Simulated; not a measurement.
# Cu: a line through a two-coordinate scan

How does the energy of Cu (Fm-3m, No. 225; 1 atom in the cell) vary with c/a of the conventional cell, at volume per atom = 10.03 Å³?

Method: DFT PBE, scalar-relativistic, plane waves, PAW.

19 further runs of the same task are left out: 19 set aside as unsound or not needed.

## 1. The structure to begin with

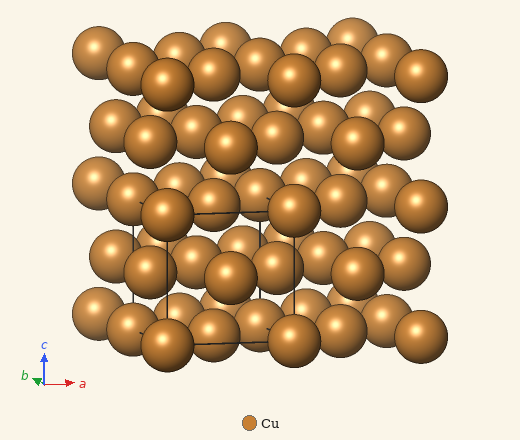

The starting structure, seen slightly off an axis (copper orange). 2×2×2 cells are drawn. Atoms on the faces are drawn again on the opposite ones. The cell drawn here is the conventional one.

Structure file:

```cif
data_structure
_symmetry_space_group_name_H-M 'P 1'
_symmetry_Int_Tables_number 1
_cell_length_a 2.5658
_cell_length_b 2.5658
_cell_length_c 2.5658
_cell_angle_alpha 60.000
_cell_angle_beta 60.000
_cell_angle_gamma 60.000
_cell_volume 11.94
loop_
_atom_site_label
_atom_site_type_symbol
_atom_site_fract_x
_atom_site_fract_y
_atom_site_fract_z
_atom_site_occupancy
Cu1 Cu 0.00000 0.00000 0.00000 1
```

This cell was relaxed beforehand with the same method: volume 11.94 Å³/atom, gap on the mesh none (metal).

## 2. Plan of the line

The energy is mapped over volume and the cell's shape.

- volume per atom: 7 values from 10.03 to 13.86 Å³
- c/a of the conventional cell: 9 values from 0.629 to 1.167

Nothing else is relaxed (symmetry fixes all fractional coordinates). Energies count from the relaxed crystal. Points are written as (first, second).

## 3. Point (10.03 Å³, 0.629)

The input, input.yaml:

```yaml
crystal:
  lattice:
    - [0.0, 1.9977326499, 1.2569733833]
    - [1.9977326499, 0.0, 1.2569733833]
    - [1.9977326499, 1.9977326499, 0.0]
  atoms:
    - { symbol: Cu, position: [0.0, 0.0, 0.0] }
basis:
  ecutwfc: 520.0
kpoints:
  mp_grid: { grid: [24, 24, 24] }
hamiltonian:
  xc: pbe
  pseudopotentials: { kind: paw, paw: { folder: soft_1 } }
scf:
  occupations: { method: gaussian, width: 0.15 }
output:
  forces: true
  stress: true
  eigenvalues: true
```

Started as:

```console
$ dft run input.yaml --threads 1 --pin off --max-ram 2048MiB --backend cpu --events-out ev --progress --plain --runs-dir out
```

What it wrote, shortened:

```text
Warning: RAYON_NUM_THREADS=1 ignored (pool sized by the plan → 1); use --threads N
[...]
Pseudopotentials: kind: paw
Pseudopotential: Cu, paw, valence charge 19, recommended cutoff 420 eV (normal), <dir>
Functional definition: PBE
[...]
Crystal: 1 atoms, lattice volume = 10.033 Å³
Basis set: ecut = 520 eV, 273 PW (Γ), exchange–correlation on 36×36×48 points (8 copies of the dense FFT grid, shifted against one another)
Bands: 14, of which v1, the nominal top of the filled ones, is band 10 counted from 1 (9 counted from 0)
Symmetry: 16 space group operations
Space group: I4/mmm (ITA 139), of the structure as read, at distance tolerance 2.2e-5 Å
k-points: 1063 of 13824
[...]
SCF iter   1: F=—  HF=-6625.903437 eV  |F-HF|=—  |Δ(HF+E_count)|=         —  Δρ=2.83e-1  dr2=4.68e0  ethr=3.10e-3  ⟨swp⟩=5.0  Hψ=79403  notcnv=0
[...]
SCF iter   7: F=-6624.945622 eV  HF=-6624.945622 eV  |F-HF|=7.28e-11  |Δ(HF+E_count)|=   2.63e-8  Δρ=1.92e-6  dr2=2.12e-10  ethr=1.92e-11  ⟨swp⟩=3.0  Hψ=39434  notcnv=0
[...]
SCF converged after 7 iterations
Free energy (F): -6624.945622 eV
[...]
E sigma→0 (E₀):  -6624.943751 eV
Entropy (-TS):   -0.003741 eV (-3.741 meV/atom)
Fermi energy:    20.150739 eV
[...]
--- Forces (eV/Å), atoms counted from 1 ---
  atom   1  Cu    -0.00000000     0.00000000    -0.00000000
[...]
--- Stress (GPa, compression-positive) ---
       38.072509       0.000000       0.000000
        0.000000      38.072509      -0.000000
        0.000000       0.000000      42.211102
  P = ⅓ Tr σ = 39.4520 GPa (394.520 kbar)
--- Band table (eV; the first three rows and the last of 1063) ---
  k-point 0: bands = ["-92.9418", "-50.2086", "-50.1931", "-50.1931", "9.3703", "16.0657", "16.6844", "16.6844", "17.3075", "17.9836", "45.2913", "45.2913", "49.0350", "50.1175"]
[...]
```

Wall time 23 s (1 thread of Arm Neoverse N1, shared host); peak memory 0.46 GiB.

Energy on the map's scale: 243 meV/atom.

## 4. Grid point (10.03 Å³, 0.680)

Edit input.yaml of step 3 so:

```diff
@@ -2,5 +2,5 @@
   lattice:
-    - [0.0, 1.9977326499, 1.2569733833]
-    - [1.9977326499, 0.0, 1.2569733833]
-    - [1.9977326499, 1.9977326499, 0.0]
+    - [0.0, 1.9469786187, 1.3233613671]
+    - [1.9469786187, 0.0, 1.3233613671]
+    - [1.9469786187, 1.9469786187, 0.0]
   atoms:
```

Started as:

```console
$ dft run input.yaml --threads 1 --pin off --max-ram 2048MiB --backend cpu --events-out ev --progress --plain --runs-dir out
```

What it wrote, shortened:

```text
Warning: RAYON_NUM_THREADS=1 ignored (pool sized by the plan → 1); use --threads N
[...]
[... 3 set-up lines as earlier in the session ...]
[...]
Crystal: 1 atoms, lattice volume = 10.033 Å³
Basis set: ecut = 520 eV, 281 PW (Γ), exchange–correlation on 36×36×48 points (8 copies of the dense FFT grid, shifted against one another)
Bands: 14, of which v1, the nominal top of the filled ones, is band 10 counted from 1 (9 counted from 0)
[... 2 set-up lines as earlier in the session ...]
k-points: 1063 of 13824
[...]
SCF iter   1: F=—  HF=-6625.907289 eV  |F-HF|=—  |Δ(HF+E_count)|=         —  Δρ=2.82e-1  dr2=4.65e0  ethr=3.10e-3  ⟨swp⟩=5.0  Hψ=78875  notcnv=0
[...]
SCF iter   7: F=-6624.951861 eV  HF=-6624.951861 eV  |F-HF|=1.01e-10  |Δ(HF+E_count)|=   2.26e-8  Δρ=2.25e-6  dr2=2.95e-10  ethr=1.66e-11  ⟨swp⟩=3.0  Hψ=39427  notcnv=0
[...]
SCF converged after 7 iterations
Free energy (F): -6624.951861 eV
[...]
E sigma→0 (E₀):  -6624.950053 eV
Entropy (-TS):   -0.003616 eV (-3.616 meV/atom)
Fermi energy:    20.139396 eV
[...]
--- Forces (eV/Å), atoms counted from 1 ---
  atom   1  Cu     0.00000000     0.00000000    -0.00000000
[...]
--- Stress (GPa, compression-positive) ---
       38.826679       0.000000       0.000000
        0.000000      38.826679       0.000000
        0.000000       0.000000      39.185273
  P = ⅓ Tr σ = 38.9462 GPa (389.462 kbar)
--- Band table (eV; the first three rows and the last of 1063) ---
  k-point 0: bands = ["-92.9372", "-50.1966", "-50.1931", "-50.1931", "9.3702", "16.3028", "16.5030", "16.5030", "17.6132", "17.8270", "46.3808", "46.3808", "47.4537", "51.0185"]
[...]
```

Wall time 22 s (1 thread of Arm Neoverse N1, shared host); peak memory 0.46 GiB.

That is 237 meV/atom from the zero.

## 5. Grid point (10.03 Å³, 0.734)

Edit input.yaml of step 4 so:

```diff
@@ -2,5 +2,5 @@
   lattice:
-    - [0.0, 1.9469786187, 1.3233613671]
-    - [1.9469786187, 0.0, 1.3233613671]
-    - [1.9469786187, 1.9469786187, 0.0]
+    - [0.0, 1.8974736901, 1.3933149306]
+    - [1.8974736901, 0.0, 1.3933149306]
+    - [1.8974736901, 1.8974736901, 0.0]
   atoms:
```

Started as:

```console
$ dft run input.yaml --threads 1 --pin off --max-ram 2048MiB --backend cpu --events-out ev --progress --plain --runs-dir out
```

What it wrote, shortened:

```text
Warning: RAYON_NUM_THREADS=1 ignored (pool sized by the plan → 1); use --threads N
[...]
[... 3 set-up lines as earlier in the session ...]
[...]
Crystal: 1 atoms, lattice volume = 10.033 Å³
Basis set: ecut = 520 eV, 273 PW (Γ), exchange–correlation on 36×36×40 points (8 copies of the dense FFT grid, shifted against one another)
Bands: 14, of which v1, the nominal top of the filled ones, is band 10 counted from 1 (9 counted from 0)
[... 2 set-up lines as earlier in the session ...]
k-points: 1063 of 13824
[...]
SCF iter   1: F=—  HF=-6625.907771 eV  |F-HF|=—  |Δ(HF+E_count)|=         —  Δρ=2.82e-1  dr2=4.65e0  ethr=3.10e-3  ⟨swp⟩=5.0  Hψ=78935  notcnv=0
[...]
SCF iter   7: F=-6624.952346 eV  HF=-6624.952346 eV  |F-HF|=1.08e-10  |Δ(HF+E_count)|=   2.07e-8  Δρ=2.32e-6  dr2=3.20e-10  ethr=1.52e-11  ⟨swp⟩=3.0  Hψ=39425  notcnv=0
[...]
SCF converged after 7 iterations
Free energy (F): -6624.952346 eV
[...]
E sigma→0 (E₀):  -6624.950617 eV
Entropy (-TS):   -0.003458 eV (-3.458 meV/atom)
Fermi energy:    20.138500 eV
[...]
--- Forces (eV/Å), atoms counted from 1 ---
  atom   1  Cu     0.00000000     0.00000000     0.00000000
[...]
--- Stress (GPa, compression-positive) ---
       38.769051       0.000000       0.000000
        0.000000      38.769051       0.000000
        0.000000       0.000000      39.242704
  P = ⅓ Tr σ = 38.9269 GPa (389.269 kbar)
--- Band table (eV; the first three rows and the last of 1063) ---
  k-point 0: bands = ["-92.9373", "-50.1952", "-50.1952", "-50.1926", "9.3701", "16.3759", "16.3759", "16.5553", "17.6264", "17.8153", "46.1847", "47.0239", "47.0239", "51.0758"]
[...]
```

Run time: 23 s. Hardware: 1 thread of Arm Neoverse N1, shared host; peak memory 0.46 GiB.

On the map this point reads 236 meV/atom.

## 6. Grid point (10.03 Å³, 0.793)

Edit input.yaml of step 5 so:

```diff
@@ -2,5 +2,5 @@
   lattice:
-    - [0.0, 1.8974736901, 1.3933149306]
-    - [1.8974736901, 0.0, 1.3933149306]
-    - [1.8974736901, 1.8974736901, 0.0]
+    - [0.0, 1.8492943254, 1.4668602589]
+    - [1.8492943254, 0.0, 1.4668602589]
+    - [1.8492943254, 1.8492943254, 0.0]
   atoms:
```

Started as:

```console
$ dft run input.yaml --threads 1 --pin off --max-ram 2048MiB --backend cpu --events-out ev --progress --plain --runs-dir out
```

What it wrote, shortened:

```text
Warning: RAYON_NUM_THREADS=1 ignored (pool sized by the plan → 1); use --threads N
[...]
[... 3 set-up lines as earlier in the session ...]
[...]
Crystal: 1 atoms, lattice volume = 10.033 Å³
Basis set: ecut = 520 eV, 273 PW (Γ), exchange–correlation on 36×36×40 points (8 copies of the dense FFT grid, shifted against one another)
Bands: 14, of which v1, the nominal top of the filled ones, is band 10 counted from 1 (9 counted from 0)
[... 2 set-up lines as earlier in the session ...]
k-points: 1063 of 13824
[...]
SCF iter   1: F=—  HF=-6625.915971 eV  |F-HF|=—  |Δ(HF+E_count)|=         —  Δρ=2.83e-1  dr2=4.68e0  ethr=3.10e-3  ⟨swp⟩=5.1  Hψ=79520  notcnv=0
[...]
SCF iter   7: F=-6624.957956 eV  HF=-6624.957956 eV  |F-HF|=1.18e-10  |Δ(HF+E_count)|=   2.01e-8  Δρ=2.32e-6  dr2=3.25e-10  ethr=1.54e-11  ⟨swp⟩=3.0  Hψ=39417  notcnv=0
[...]
SCF converged after 7 iterations
Free energy (F): -6624.957956 eV
[...]
E sigma→0 (E₀):  -6624.956251 eV
Entropy (-TS):   -0.003410 eV (-3.410 meV/atom)
Fermi energy:    20.144563 eV
[...]
--- Forces (eV/Å), atoms counted from 1 ---
  atom   1  Cu    -0.00000000     0.00000000     0.00000000
[...]
--- Stress (GPa, compression-positive) ---
       37.886259       0.000000       0.000000
        0.000000      37.886259       0.000000
        0.000000       0.000000      41.050777
  P = ⅓ Tr σ = 38.9411 GPa (389.411 kbar)
--- Band table (eV; the first three rows and the last of 1063) ---
  k-point 0: bands = ["-92.9361", "-50.1961", "-50.1961", "-50.1888", "9.3693", "16.3147", "16.3147", "16.8184", "17.3896", "17.9145", "45.2172", "47.3163", "47.3163", "50.2952"]
[...]
```

It took 22 s on 1 thread of Arm Neoverse N1, shared host; peak memory 0.46 GiB.

That is 231 meV/atom from the zero.

## 7. Point (10.03 Å³, 0.857)

Edit input.yaml of step 6 so:

```diff
@@ -2,5 +2,5 @@
   lattice:
-    - [0.0, 1.8492943254, 1.4668602589]
-    - [1.8492943254, 0.0, 1.4668602589]
-    - [1.8492943254, 1.8492943254, 0.0]
+    - [0.0, 1.8022853724, 1.5443783356]
+    - [1.8022853724, 0.0, 1.5443783356]
+    - [1.8022853724, 1.8022853724, 0.0]
   atoms:
```

Started as:

```console
$ dft run input.yaml --threads 1 --pin off --max-ram 2048MiB --backend cpu --events-out ev --progress --plain --runs-dir out
```

What it wrote, shortened:

```text
[...]
SCF converged after 7 iterations
Free energy (F): -6624.970955 eV
[...]
E sigma→0 (E₀):  -6624.969061 eV
Entropy (-TS):   -0.003788 eV (-3.788 meV/atom)
Fermi energy:    20.145258 eV
[...]
--- Forces (eV/Å), atoms counted from 1 ---
  atom   1  Cu     0.00000000    -0.00000000     0.00000000
[...]
--- Stress (GPa, compression-positive) ---
       37.128066      -0.000000       0.000000
       -0.000000      37.128066       0.000000
        0.000000       0.000000      42.147829
  P = ⅓ Tr σ = 38.8013 GPa (388.013 kbar)
--- Band table (eV; the first three rows and the last of 1063) ---
  k-point 0: bands = ["-92.9326", "-50.1935", "-50.1935", "-50.1865", "9.3676", "16.3220", "16.3220", "17.0871", "17.1246", "17.9087", "44.5386", "47.4759", "47.4759", "49.2353"]
[...]
```

Wall time 23 s (1 thread of Arm Neoverse N1, shared host); peak memory 0.46 GiB.

That is 218 meV/atom from the zero.

## 8. The run at (10.03 Å³, 0.926)

Edit input.yaml of step 7 so:

```diff
@@ -2,5 +2,5 @@
   lattice:
-    - [0.0, 1.8022853724, 1.5443783356]
-    - [1.8022853724, 0.0, 1.5443783356]
-    - [1.8022853724, 1.8022853724, 0.0]
+    - [0.0, 1.7564812478, 1.6259746911]
+    - [1.7564812478, 0.0, 1.6259746911]
+    - [1.7564812478, 1.7564812478, 0.0]
   atoms:
```

Started as:

```console
$ dft run input.yaml --threads 1 --pin off --max-ram 2048MiB --backend cpu --events-out ev --progress --plain --runs-dir out
```

What it wrote, shortened:

```text
[...]
SCF converged after 7 iterations
Free energy (F): -6624.987825 eV
[...]
E sigma→0 (E₀):  -6624.986132 eV
Entropy (-TS):   -0.003384 eV (-3.384 meV/atom)
Fermi energy:    20.146844 eV
[...]
--- Forces (eV/Å), atoms counted from 1 ---
  atom   1  Cu    -0.00000000     0.00000000     0.00000000
[...]
--- Stress (GPa, compression-positive) ---
       36.814880       0.000000       0.000000
        0.000000      36.814880      -0.000000
        0.000000       0.000000      41.552991
  P = ⅓ Tr σ = 38.3943 GPa (383.943 kbar)
--- Band table (eV; the first three rows and the last of 1063) ---
  k-point 0: bands = ["-92.9315", "-50.1931", "-50.1931", "-50.1878", "9.3655", "16.3938", "16.3938", "16.8331", "17.3485", "17.7991", "44.1396", "47.6352", "47.6352", "48.4316"]
[...]
```

Wall time 23 s (1 thread of Arm Neoverse N1, shared host); peak memory 0.46 GiB.

Energy on the map's scale: 201 meV/atom.

## 9. Point (10.03 Å³, 1.000)

Edit input.yaml of step 8 so:

```diff
@@ -2,5 +2,5 @@
   lattice:
-    - [0.0, 1.7564812478, 1.6259746911]
-    - [1.7564812478, 0.0, 1.6259746911]
-    - [1.7564812478, 1.7564812478, 0.0]
+    - [0.0, 1.7118548549, 1.7118548549]
+    - [1.7118548549, 0.0, 1.7118548549]
+    - [1.7118548549, 1.7118548549, 0.0]
   atoms:
```

Started as:

```console
$ dft run input.yaml --threads 1 --pin off --max-ram 2048MiB --backend cpu --events-out ev --progress --plain --runs-dir out
```

What it wrote, shortened:

```text
Warning: RAYON_NUM_THREADS=1 ignored (pool sized by the plan → 1); use --threads N
[...]
[... 3 set-up lines as earlier in the session ...]
[...]
Crystal: 1 atoms, lattice volume = 10.033 Å³
Basis set: ecut = 520 eV, 283 PW (Γ), exchange–correlation on 40×40×40 points (8 copies of the dense FFT grid, shifted against one another)
Bands: 14, of which v1, the nominal top of the filled ones, is band 10 counted from 1 (9 counted from 0)
Symmetry: 48 space group operations
Space group: Fm-3m (ITA 225), of the structure as read, at distance tolerance 2.2e-5 Å
k-points: 413 of 13824
[...]
SCF iter   1: F=—  HF=-6625.962416 eV  |F-HF|=—  |Δ(HF+E_count)|=         —  Δρ=2.88e-1  dr2=4.80e0  ethr=3.10e-3  ⟨swp⟩=5.1  Hψ=31250  notcnv=0
[...]
SCF iter   7: F=-6624.996929 eV  HF=-6624.996929 eV  |F-HF|=2.76e-10  |Δ(HF+E_count)|=   4.24e-8  Δρ=3.40e-6  dr2=6.57e-10  ethr=3.78e-11  ⟨swp⟩=3.3  Hψ=16104  notcnv=0
[...]
SCF converged after 7 iterations
Free energy (F): -6624.996929 eV
[...]
E sigma→0 (E₀):  -6624.995349 eV
Entropy (-TS):   -0.003160 eV (-3.160 meV/atom)
Fermi energy:    20.136425 eV
[...]
--- Forces (eV/Å), atoms counted from 1 ---
  atom   1  Cu    -0.00000000     0.00000000     0.00000000
[...]
--- Stress (GPa, compression-positive) ---
       38.190343       0.000000       0.000000
       -0.000000      38.190343       0.000000
       -0.000000       0.000000      38.190343
  P = ⅓ Tr σ = 38.1903 GPa (381.903 kbar)
--- Band table (eV; the first three rows and the last of 413) ---
  k-point 0: bands = ["-92.9292", "-50.1897", "-50.1897", "-50.1897", "9.3644", "16.5262", "16.5262", "16.5262", "17.5994", "17.5994", "44.0091", "47.8482", "47.8482", "47.8482"]
[...]
```

Run time: 8.2 s. Hardware: 1 thread of Arm Neoverse N1, shared host; peak memory 0.34 GiB.

On the map this point reads 192 meV/atom.

## 10. Grid point (10.03 Å³, 1.080)

Edit input.yaml of step 9 so:

```diff
@@ -2,5 +2,5 @@
   lattice:
-    - [0.0, 1.7118548549, 1.7118548549]
-    - [1.7118548549, 0.0, 1.7118548549]
-    - [1.7118548549, 1.7118548549, 0.0]
+    - [0.0, 1.6683435251, 1.8023115101]
+    - [1.6683435251, 0.0, 1.8023115101]
+    - [1.6683435251, 1.6683435251, 0.0]
   atoms:
```

Started as:

```console
$ dft run input.yaml --threads 1 --pin off --max-ram 2048MiB --backend cpu --events-out ev --progress --plain --runs-dir out
```

What it wrote, shortened:

```text
[...]
SCF converged after 7 iterations
Free energy (F): -6624.982924 eV
[...]
E sigma→0 (E₀):  -6624.981343 eV
Entropy (-TS):   -0.003161 eV (-3.161 meV/atom)
Fermi energy:    20.155102 eV
[...]
--- Forces (eV/Å), atoms counted from 1 ---
  atom   1  Cu     0.00000000    -0.00000000    -0.00000000
[...]
--- Stress (GPa, compression-positive) ---
       41.764892       0.000000       0.000000
        0.000000      41.764892       0.000000
        0.000000       0.000000      32.242996
  P = ⅓ Tr σ = 38.5909 GPa (385.909 kbar)
--- Band table (eV; the first three rows and the last of 1063) ---
  k-point 0: bands = ["-92.9315", "-50.1953", "-50.1887", "-50.1887", "9.3661", "16.2028", "16.7059", "16.7059", "17.3217", "17.8313", "44.1357", "47.3920", "48.1339", "48.1339"]
[...]
```

It took 23 s on 1 thread of Arm Neoverse N1, shared host; peak memory 0.46 GiB.

That is 206 meV/atom from the zero.

## 11. Point (10.03 Å³, 1.167)

Edit input.yaml of step 10 so:

```diff
@@ -2,5 +2,5 @@
   lattice:
-    - [0.0, 1.6683435251, 1.8023115101]
-    - [1.6683435251, 0.0, 1.8023115101]
-    - [1.6683435251, 1.6683435251, 0.0]
+    - [0.0, 1.6259604847, 1.8974958857]
+    - [1.6259604847, 0.0, 1.8974958857]
+    - [1.6259604847, 1.6259604847, 0.0]
   atoms:
```

Started as:

```console
$ dft run input.yaml --threads 1 --pin off --max-ram 2048MiB --backend cpu --events-out ev --progress --plain --runs-dir out
```

What it wrote, shortened:

```text
[...]
SCF converged after 7 iterations
Free energy (F): -6624.930859 eV
[...]
E sigma→0 (E₀):  -6624.929397 eV
Entropy (-TS):   -0.002926 eV (-2.926 meV/atom)
Fermi energy:    20.164041 eV
[...]
--- Forces (eV/Å), atoms counted from 1 ---
  atom   1  Cu     0.00000000    -0.00000000     0.00000000
[...]
--- Stress (GPa, compression-positive) ---
       48.378768      -0.000000       0.000000
       -0.000000      48.378768       0.000000
        0.000000       0.000000      24.034623
  P = ⅓ Tr σ = 40.2641 GPa (402.641 kbar)
--- Band table (eV; the first three rows and the last of 1063) ---
  k-point 0: bands = ["-92.9368", "-50.2023", "-50.1871", "-50.1871", "9.3719", "15.8688", "16.9209", "16.9209", "16.9873", "18.0443", "44.5066", "46.7490", "48.4996", "48.4996"]
[...]
```

Run time: 22 s. Hardware: 1 thread of Arm Neoverse N1, shared host; peak memory 0.46 GiB.

That is 258 meV/atom from the zero.

## 12. What came out

| c/a of the conventional cell | step | energy (meV/atom) | slope (meV/atom per unit) | pressure (GPa) |
| --- | --- | --- | --- | --- |
| 0.629 | 3 | 243 | −275 | 39.45 |
| 0.680 | 4 | 237 | −22 | 38.95 |
| 0.734 | 5 | 236 | −27 | 38.93 |
| 0.793 | 6 | 231 | −167 | 38.94 |
| 0.857 | 7 | 218 | −245 | 38.80 |
| 0.926 | 8 | 201 | −214 | 38.39 |
| 1.000 | 9 | 192 | 0 | 38.19 |
| 1.080 | 10 | 206 | 368 | 38.59 |
| 1.167 | 11 | 258 | 871 | 40.26 |

Energies count from the relaxed crystal. Slopes come from the forces (and the stress, where the cell changes), not from differences of energies.

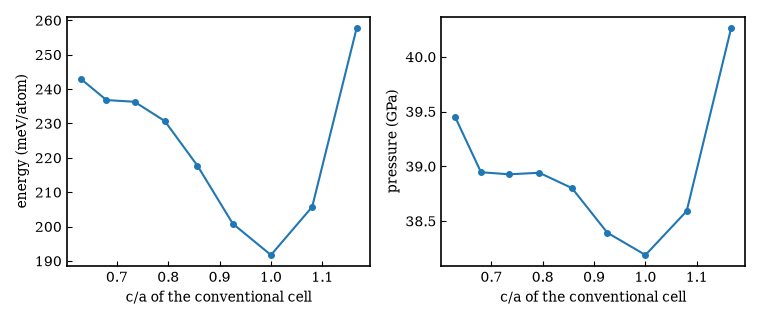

Energy and pressure along the line.

The lowest point of the line is at 1.000, 192 meV/atom from the zero. A fit to energies and slopes at the lowest point and its two neighbours puts the minimum at 0.9999, with a curvature of about 3900 meV/atom per (unit)². The highest point computed, at 1.167, lies 66 meV/atom above the lowest. This is one cut through a surface in two coordinates; the map's lowest point lies off it.
